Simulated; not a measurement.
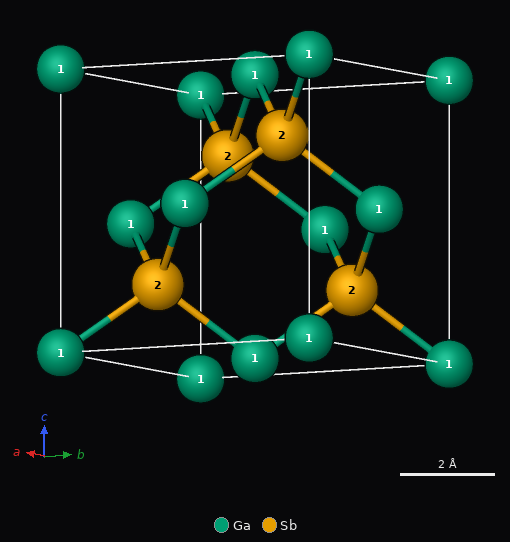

Fig. 1: The structure as given in the input (ball-and-stick view of the cell 4 times as large as that of the calculation, set on its symmetry axes, seen at an oblique angle; atoms are numbered from 1 in the order of the input). An atom can appear more than once, as a periodic image. Near neighbours in the periodic cell (some may lie outside the picture): Ga has 4 Sb at 2.66 Å; Sb has 4 Ga at 2.66 Å.

# Run report: GaSb, GW calculation

GaSb (F-43m, 2 atoms in the cell), computed with DFT, HSE06, plane waves, PAW, no spin polarisation (unnamed code).

The structure derives from an entry of the Crystallography Open Database. Some settings of this run were made unusual or wrong on purpose. The geometry comes from this level: r2SCAN. Figures and captions count atoms from 1; the log counts them from 0 in places.

Log
```
Engine: dft, aarch64-unknown-linux-gnu
Pseudopotentials: kind: paw
Pseudopotential: Ga, paw, valence charge 13, recommended cutoff 420 eV (normal), Ga.paw
Pseudopotential: Sb, paw, valence charge 15, recommended cutoff 420 eV (normal), Sb.paw
Functional definition: HSE06
  parameter a = 0.25
  parameter omega = 0.11/bohr
  exchange = pbe_x - a*pbe_x_sr(omega) + a*exact_x_sr(omega)
  correlation = pbe_c
Crystal: 2 atoms, lattice volume = 57.636 Å³
Basis set: ecut = 420 eV, 1139 PW (Γ)
Bands: 18, of which v1, the nominal top of the filled ones, is band 14 counted from 1 (13 counted from 0)
Symmetry: 24 space group operations
Space group: F-43m (ITA 216), of the structure as read, at distance tolerance 3.9e-5 Å
k-points: 8 of 64 (time reversal used)
Non-local potential: Ga, projectors of the file, l = 0: 2, l = 1: 2, l = 2: 3, l = 3: 1
Non-local potential: Sb, projectors of the file, l = 0: 2, l = 1: 2, l = 2: 2, l = 3: 2
PAW form: soft (Blöchl's): semilocal exchange-correlation on the pseudo side does not see the compensation charge
PAW frozen core: Ga, regenerated for the run's functional, and the local potential with it (the file was generated under x = pbe(κ = 0.804, μ = 0.2195149727645171), c = pbe(β = 0.06672455060314922))
PAW frozen core: Sb, regenerated for the run's functional, and the local potential with it (the file was generated under x = pbe(κ = 0.804, μ = 0.2195149727645171), c = pbe(β = 0.06672455060314922))
PAW one-centre angular grid: Ga, 590 points (default); XC on 64 Gauss nodes
PAW one-centre angular grid: Sb, 590 points (default); XC on 64 Gauss nodes
Initial density: superposition of atomic densities (neutral atoms: chi_scale 0, normalization atom), corrected by the library's trained network
Initial wavefunctions: pseudopotential atomic-orbital guess
Functional: x = pbe(κ = 0.804, μ = 0.2195149727645171), c = pbe(β = 0.06672455060314922), warm-up for x = pbe(κ = 0.804, μ = 0.2195149727645171) + 0.25 (exact − pbe) at short range (hse, ω = 0.20786987370883472 Å⁻¹), c = pbe(β = 0.06672455060314922); HSE06 as pw.x's `hse` composes it (authors' and Libxc's form: `xc: wpbeh`)
SCF iter   1: F=—  HF=-10267.631690 eV  |F-HF|=—  |Δ(HF+E_count)|=         —  Δρ=1.17e-3  dr2=5.15e-4  ethr=1.77e-3  ⟨swp⟩=6.2  Hψ=555  notcnv=0
preconditioner: auto → none  [insulator: Δε(μ)=0.387 eV  Ē_g=14.482 eV  σ=0.020 eV  W_gap=0.72  n_scr=14 (ndim 8)  ℏωp=20.8 eV  f_vac=0.093  D(μ)=1.15/eV (n_scr^D=8)]
SCF iter   2: F=—  HF=-10267.632400 eV  |F-HF|=—  |Δ(HF+E_count)|=   7.10e-4  Δρ=4.13e-4  dr2=7.17e-5  ethr=1.84e-6  ⟨swp⟩=4.0  Hψ=476  notcnv=0
SCF iter   3: F=—  HF=-10267.632450 eV  |F-HF|=—  |Δ(HF+E_count)|=   5.04e-5  Δρ=2.32e-4  dr2=1.94e-5  ethr=2.56e-7  ⟨swp⟩=3.9  Hψ=337  notcnv=0
iter 4 solved again at ethr=1.72e-9 eV; its pass at ethr=6.93e-8 eV (dr2=4.83e-7 eV) is discarded
SCF iter   4: F=—  HF=-10267.632463 eV  |F-HF|=—  |Δ(HF+E_count)|=   1.23e-5  Δρ=3.31e-5  dr2=5.05e-7  ethr=1.72e-9  ⟨swp⟩=3.1  Hψ=632  notcnv=0
SCF iter   5: F=—  HF=-10267.632463 eV  |F-HF|=—  |Δ(HF+E_count)|=   6.43e-7  Δρ=9.98e-6  dr2=5.43e-8  ethr=1.72e-9  ⟨swp⟩=3.0  Hψ=301  notcnv=0
SCF iter   6: F=—  HF=-10267.632463 eV  |F-HF|=—  |Δ(HF+E_count)|=   8.36e-8  Δρ=1.43e-6  dr2=1.14e-9  ethr=1.94e-10  ⟨swp⟩=3.2  Hψ=295  notcnv=0
SCF iter   7: F=-10267.632463 eV  HF=-10267.632463 eV  |F-HF|=9.46e-11  |Δ(HF+E_count)|=   2.74e-9  Δρ=5.98e-7  dr2=1.01e-10  ethr=4.06e-12  ⟨swp⟩=4.0  Hψ=395  notcnv=0
SCF 1 converged in 7 iterations: F = -10267.632463 eV  dr2 = 1.01e-10
  greatest PAW one-centre occupation: 0.995 electrons in one spin orbital (limit 2), on the Sb atom at site 1 (counted from 0), in its partial waves of l = 2
Initial density: handed on by an earlier stage of this run
Initial wavefunctions: those handed on with the density
Functional: x = pbe(κ = 0.804, μ = 0.2195149727645171) + 0.25 (exact − pbe) at short range (hse, ω = 0.20786987370883472 Å⁻¹), c = pbe(β = 0.06672455060314922); HSE06 as pw.x's `hse` composes it (authors' and Libxc's form: `xc: wpbeh`)
Exchange kernel: α = 0.2500, screened, ω = 0.2079 Å⁻¹, Wigner–Seitz truncation, v(0) = 1036.0628 eV·Å³, q-mesh 4×4×4, nearest image of the exchange supercell L = 17.34 Å, pair-density grid 18×18×18, without the augmentation charges, whose exchange is taken in its separable form by FFT convolution over the k-point mesh (sized by the pseudopotential files, 24×24×24 at the most), smooth part of the exact exchange by density-matrix convolution
Frozen-core exchange: fock
iter 1 solved again at ethr=5.94e-5 eV; its pass at ethr=1.00e-1 eV (dr2=1.66e-2 eV) is discarded
SCF iter   1: F=—  HF=-10272.513381 eV  |F-HF|=—  |Δ(HF+E_count)|=         —  Δρ=1.20e-2  dr2=2.99e-2  ethr=5.94e-5  ⟨swp⟩=4.2  Hψ=800  notcnv=0
eigensolver tolerance schedule calibrated: the retry pair's looser diagonalisation under-reported the residual by θ = 0.42 (0.13/decade); ethr = c·dr2/N_el runs at the constant in force after the calibration composes with the one it found (an armed cap, an earlier calibration), c = 5.9e-2
preconditioner: auto → none  [insulator: Δε(μ)=0.655 eV  Ē_g=17.084 eV  σ=0.020 eV  W_gap=1.00  n_scr=14 (ndim 8)  ℏωp=20.8 eV  f_vac=0.096  D(μ)=0.00/eV (n_scr^D=0)]
SCF iter   2: F=—  HF=-10272.510290 eV  |F-HF|=—  |Δ(HF+E_count)|=   3.09e-3  Δρ=4.40e-3  dr2=4.66e-3  ethr=5.94e-5  ⟨swp⟩=4.0  Hψ=444  notcnv=0
SCF iter   3: F=—  HF=-10272.510887 eV  |F-HF|=—  |Δ(HF+E_count)|=   5.97e-4  Δρ=1.53e-3  dr2=4.98e-4  ethr=9.78e-6  ⟨swp⟩=3.0  Hψ=322  notcnv=0
SCF iter   4: F=—  HF=-10272.510938 eV  |F-HF|=—  |Δ(HF+E_count)|=   5.03e-5  Δρ=3.39e-4  dr2=3.11e-5  ethr=1.01e-6  ⟨swp⟩=3.0  Hψ=327  notcnv=0
SCF iter   5: F=-10272.510926 eV  HF=-10272.510927 eV  |F-HF|=7.04e-7  |Δ(HF+E_count)|=   1.07e-5  Δρ=5.60e-5  dr2=1.11e-6  ethr=6.15e-8  ⟨swp⟩=4.0  Hψ=400  notcnv=0
SCF 2 stopped early in 5 iterations: F = -10272.510926 eV  dr2 = 1.11e-6
hybrid outer 1: dexx = +1.289e-2 eV, tail = 5.56e-5 eV
Exchange kernel: α = 0.2500, screened, ω = 0.2079 Å⁻¹, Wigner–Seitz truncation, v(0) = 1036.0628 eV·Å³, q-mesh 4×4×4, nearest image of the exchange supercell L = 17.34 Å, pair-density grid 18×18×18, without the augmentation charges, whose exchange is taken in its separable form by FFT convolution over the k-point mesh (sized by the pseudopotential files, 24×24×24 at the most), smooth part of the exact exchange by density-matrix convolution
Frozen-core exchange: fock
SCF iter   1: F=—  HF=-10272.510823 eV  |F-HF|=—  |Δ(HF+E_count)|=         —  Δρ=3.09e-5  dr2=9.38e-7  ethr=9.92e-7  ⟨swp⟩=4.1  Hψ=330  notcnv=0
preconditioner: auto → none  [insulator: Δε(μ)=0.826 eV  Ē_g=16.928 eV  σ=0.020 eV  W_gap=1.00  n_scr=14 (ndim 8)  ℏωp=20.8 eV  f_vac=0.096  D(μ)=0.00/eV (n_scr^D=0)]
SCF iter   2: F=—  HF=-10272.510824 eV  |F-HF|=—  |Δ(HF+E_count)|=   1.52e-6  Δρ=2.14e-5  dr2=2.95e-7  ethr=2.99e-9  ⟨swp⟩=4.0  Hψ=428  notcnv=0
iter 3 solved again at ethr=2.73e-11 eV; its pass at ethr=1.04e-9 eV (dr2=7.66e-9 eV) is discarded
SCF iter   3: F=-10272.510824 eV  HF=-10272.510824 eV  |F-HF|=4.65e-9  |Δ(HF+E_count)|=   6.48e-9  Δρ=5.80e-6  dr2=1.07e-8  ethr=2.73e-11  ⟨swp⟩=4.1  Hψ=737  notcnv=0
eigensolver tolerance schedule calibrated: the retry pair's looser diagonalisation under-reported the residual by θ = 0.21 (0.13/decade); ethr = c·dr2/N_el runs at the constant in force after the calibration composes with the one it found (an armed cap, an earlier calibration), c = 5.8e-2
SCF 3 converged in 3 iterations: F = -10272.510824 eV  dr2 = 1.07e-8
```

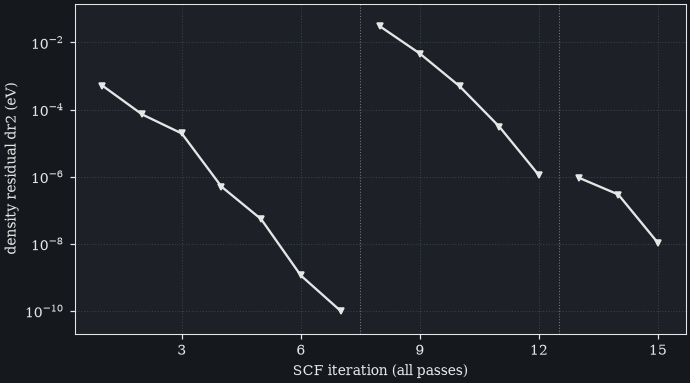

Fig. 2: Convergence of the self-consistent field: density residual dr2 against the SCF iteration. The run starts with a semilocal functional; after that each stretch between dotted lines is one SCF of the hybrid functional between two exact rebuilds of the exchange operator by the outer loop. Early passes are stopped at a loose threshold. The passes take 7, 5 and 3 iterations.

```
hybrid outer 2: dexx = +7.366e-7 eV, tail = 4.39e-8 eV, Δε = 3.38e-3 eV (about 1.41e-4 eV left of the loop's levels)
NSCF: frozen V_eff on 8 k-points
Exchange-term sweep: 0 of 8 (spin, k) points
Exchange-term sweep: 1 of 8 (spin, k) points
Exchange-term sweep: 2 of 8 (spin, k) points
Exchange-term sweep: 3 of 8 (spin, k) points
Exchange-term sweep: 4 of 8 (spin, k) points
Exchange-term sweep: 5 of 8 (spin, k) points
Exchange-term sweep: 6 of 8 (spin, k) points
Exchange-term sweep: 7 of 8 (spin, k) points
Exchange-term sweep: 8 of 8 (spin, k) points
G₀W₀ screening: q 1/1
G₀W₀ self-energy: k 1/4
G₀W₀ self-energy: k 2/4
G₀W₀ self-energy: k 3/4
G₀W₀ self-energy: k 4/4
G₀W₀ screening: q 1/1
G₀W₀ self-energy: k 5/5
NSCF: frozen V_eff on 1 k-points
hybrid SCF converged: 2 outer / 8 inner (+7 warm-up), last move |dexx| = 7.37e-7 eV, tail = 4.39e-8 eV
Stability not checked: this state was not tested for a lower state beside it, because the functional holds exact exchange (a hybrid, or Hartree-Fock), whose exchange loop this test does not read (fock_operator; see scf.lower_state_search)
Free energy (F): -10272.510824 eV
Frozen-core exchange: fock
Harris-Foulkes:  -10272.510824 eV  (|F-HF|=4.65e-9)
Internal energy: -10272.510824 eV  (E = F + TS)
E sigma→0 (E₀):  -10272.510824 eV
Fermi energy:    7.711645 eV
--- Per-component energies (eV) ---
  E_band       = -324.529370
  E_kinetic    = 322.092053
  E_local      = -3927.701229  (includes V_loc(G=0)·N_el)
  E_nonlocal   = 789.023541
  E_hartree    = 1812.727736
  E_xc         = -166.156142
  E_vxc        = -123.451810  (∫ρ·V_xc dr)
  E_exx        = -88.709227  (= α·E_x^exact, valence–valence)
  E_paw        = -6525.606256  (= ΣΔE_a)
  E_vpaw       = -832.533909  (= ΣTr[D̂ρ^β])
  E_aug_tail   = -0.000122  (compensation charges beyond the density's cutoff)
  E_ewald      = -2488.318735
  E_core_change = 0.137557  (= ΣΔE_core)
  E_smearing   = -0.000000  (= −TS)
  E_closure    = -0.000000  (closes the sum)
  Σ components = -10272.510824   (vs F -10272.510824, Δ=1.82e-12)
--- Band table (eV; the first three rows and the last of 8) ---
  k-point 0: bands = ["-23.6352", "-23.6352", "-23.6352", "-23.6115", "-23.6115", "-10.4394", "-10.4394", "-10.4394", "-10.3892", "-10.3892", "-5.2464", "7.2872", "7.2872", "7.2872", "8.1141", "10.7394"]
  k-point 1: bands = ["-23.6347", "-23.6337", "-23.6337", "-23.6111", "-23.6111", "-10.4485", "-10.4340", "-10.4340", "-10.3898", "-10.3898", "-4.5703", "3.0542", "6.5510", "6.5510", "8.7717", "11.6507"]
  k-point 2: bands = ["-23.6343", "-23.6324", "-23.6324", "-23.6106", "-23.6106", "-10.4578", "-10.4292", "-10.4292", "-10.3898", "-10.3898", "-3.4528", "0.4213", "6.0555", "6.0555", "8.3378", "11.7450"]
  k-point 7: bands = ["-23.6345", "-23.6326", "-23.6290", "-23.6118", "-23.6094", "-10.4676", "-10.4229", "-10.4186", "-10.3945", "-10.3901", "-2.4820", "0.0917", "3.7118", "3.9618", "11.7973", "12.2663"]
  guard bands above this table: 2 of the run's 18 bands. The solve was not asked for them (output.publish_guard_bands: true or output.eigenvalues: true publishes all)
--- G₀W₀: contour deformation, 7 samples at zero and on the imaginary axis and 2 off it, 1 q-point, 60 empty bands' worth ---
  eigenvalues of the whole cell's RPA ε∞ on this k-mesh (on a slab, of 1 + 4πα/V) = 46.9866, 46.9866, 46.9866; static W/v taken at q = 0 is 0.021283
  bands read: the sum over 74 bands ends inside a degenerate multiplet in 1 slot, whose members it reads at an even weight; the widest, k=0: bands 73 to 75 (counted from 1) at 2/3 each
  gw.qp_kpoints: band_edges: 5 of 8 stored k-points solved, in 2 passes; an edge of the gap read off the rows below is read off those points alone
    valence top: of the k-points left out ik 5 came nearest to being solved in a further pass, in band 14 (counted from 1, as in the quasiparticle table): it holds the edge there only if its correction is more favourable than any solved in that band by at least 1.125 eV; those differ by 0.175 eV
    conduction bottom: of the k-points left out ik 4 came nearest to being solved in a further pass, in band 15 (counted from 1, as in the quasiparticle table): it holds the edge there only if its correction is more favourable than any solved in that band by at least 0.765 eV; those differ by 0.672 eV
    ik  band        ε_KS         Σx   Σc(E_QP)       V_xc       Z   E_QP_lin       E_QP  E_QP is
     0    14      7.2872   -19.0811     4.6260   -14.3882  0.6695     7.2201     7.2204  root
     0    15      8.1141    -8.8098    -6.4188   -15.4490  0.6698     8.3382     8.3345  root
     1    14      6.5510   -18.3870     4.5925   -13.8050  0.6735     6.5614     6.5614  root
     1    15      8.7717    -6.4460    -6.3549   -12.7741  0.6755     8.7450     8.7449  root
     2    14      6.0555   -18.1087     4.5636   -13.5847  0.6748     6.0950     6.0952  root
     2    15      8.3378    -6.3635    -6.3004   -12.6086  0.6773     8.2827     8.2825  root
     3    14      5.5229   -17.5774     4.5770   -13.0680  0.6741     5.5901     5.5905  root
     3    15      9.1363    -5.0959    -5.9678   -10.6532  0.6804     8.7353     8.7257  root
     6    14      4.5227   -17.0943     4.5536   -12.6487  0.6754     4.6298     4.6306  root
     6    15      8.7683    -5.1447    -5.9257   -10.6189  0.6817     8.3283     8.3169  root
```

The run was set up as follows.

Input
```yaml
crystal:
  lattice:
    - [0.0, 3.0658848223, 3.0658848223]
    - [3.0658848223, 0.0, 3.0658848223]
    - [3.0658848223, 3.0658848223, 0.0]
  atoms:
    - { symbol: Ga, position: [0.0, 0.0, 0.0] }
    - { symbol: Sb, position: [0.25, 0.25, 0.25] }
kpoints:
  mp_grid: { grid: [4, 4, 4] }
hamiltonian:
  xc: hse06
scf:
  occupations: { method: fermi_dirac, width: 0.02 }
gw:
  n_empty_bands: 60
  ecut_chi: 80
  qp_bands: [v1, c1]
  qp_kpoints: band_edges
  screening: { model: contour_deformation }
  q_mesh: [1, 1, 1]
```

Launch command:
```bash
dft run input.yaml --threads 4 --pin off --max-ram 3686MiB --backend cpu --events-out ev --progress --plain --runs-dir out
```

What the run reported

- outcome: converged
- space group (tolerance 0.01 Å): F-43m (216)
- electrons treated: 28
- free energy: −10272.5108 eV
- Fermi energy: 7.712 eV
- gap on the k-point mesh: 0.83 eV
- quasiparticle gap on the mesh: 1.06 eV
- hardware: 4 threads of Arm Neoverse V2, 112 GiB of memory available, shared host
- wall time: 14 s (CPU time 43 s)
- peak memory: 0.86 GiB

Diagnosis

Some settings of this run were drawn to be unusual or wrong. It converged; results that depend on the unusual settings are not reference values. The GW levels are not extrapolated in basis or mesh.
